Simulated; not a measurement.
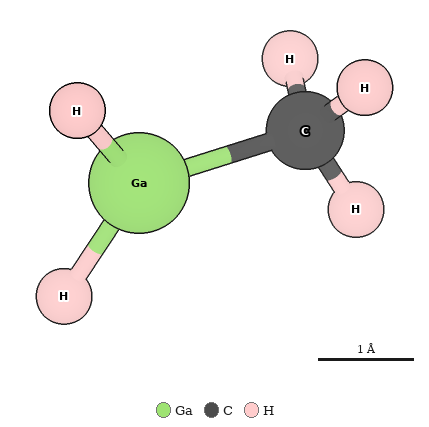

The structure as given in the input (ball-and-stick view, seen at a tilt). Sticks mark near contacts. Bond lengths as drawn: C–Ga 1.97 Å, C–H 1.09 to 1.10 Å and Ga–H 1.57 Å.

**CH5Ga: single-point calculation**

System: CH5Ga.
Method: RKS r2SCAN-D4/def2-TZVPP.

The geometry comes from this level: PBE0-D4/def2-TZVP.

### Input file
```yaml
crystal:
  periodic: [false, false, false]
  atoms:
    - {symbol: Ga, position_ang: [-0.806481, 0.028931, -0.927982]}
    - {symbol: C, position_ang: [0.608821, 1.264280, -0.347966]}
    - {symbol: H, position_ang: [-0.497538, -1.110630, -1.969147]}
    - {symbol: H, position_ang: [-2.275027, 0.180774, -0.381723]}
    - {symbol: H, position_ang: [0.623566, 2.123563, -1.027563]}
    - {symbol: H, position_ang: [1.596192, 0.801531, -0.387664]}
    - {symbol: H, position_ang: [0.428640, 1.648250, 0.657392]}
basis:
  gaussian: {orbitals: def2-TZVPP}
hamiltonian: {xc: r2scan, dispersion: d4}
```

Command:
```bash
dft run in.yaml --threads 8 --pin off --events-out ev --progress --plain --max-ram 19148MiB
```

### Log
```
Functional definition: r2SCAN
  name "r2SCAN"
  cite "Furness, Kaplan, Ning, Perdew & Sun, J. Phys. Chem. Lett. 11, 8208 (2020) doi:10.1021/acs.jpclett.0c02405"
  cite "Furness, Kaplan, Ning, Perdew & Sun, J. Phys. Chem. Lett. 11, 9248 (2020) doi:10.1021/acs.jpclett.0c03077"
  parent r2scan
  parameter k0 = 0.174
  parameter k1 = 0.065
  parameter a1 = 4.9479
  exchange = r2scan_x(k0 = k0, k1 = k1, a1 = a1)
  correlation = r2scan_c
843 factors; their error is unknown
mean field evaluation 1: about -53487.2653 eV, gradient 6.3e1 eV
mean field evaluation 2: about -53476.5114 eV, gradient 8.8e1 eV
mean field evaluation 4: about -53495.4617 eV, gradient 3.7e0 eV
mean field evaluation 8: about -53495.4780 eV, gradient 4.0e-2 eV
mean field evaluation 16: about -53495.4585 eV, gradient 6.9e-5 eV
mean field -53495.45845845 eV, -1965.9218378240 hartree, gradient 6.9e-5 eV, S^2 0.000000; 0 other end points of the search recorded, 0 dependent functions left out
reference -53495.45847014 eV, -1965.9218382536 hartree; 21, 21 occupied and 128, 128 virtual orbitals, 843 factors
Total energy: -53495.47887529 eV, -1965.9225881288 hartree
```

### Key numbers

```tsv
quantity	value
outcome	converged
total energy	−53495.4789 eV
mean-field energy	−53495.4585 eV
dispersion energy	−0.0204 eV
SCF solution under orbital rotations	stable
hardware	8 threads of Intel Xeon, 31 GiB of memory available, shared host
peak memory	0.48 GiB
```

Cost: the r2SCAN-D4/def2-TZVPP run behind this (7 atoms in its input) took 0.5 s of wall time on 8 threads of Intel Xeon 6975P-C. The machine was shared, so the time is rough. The program was a development build.
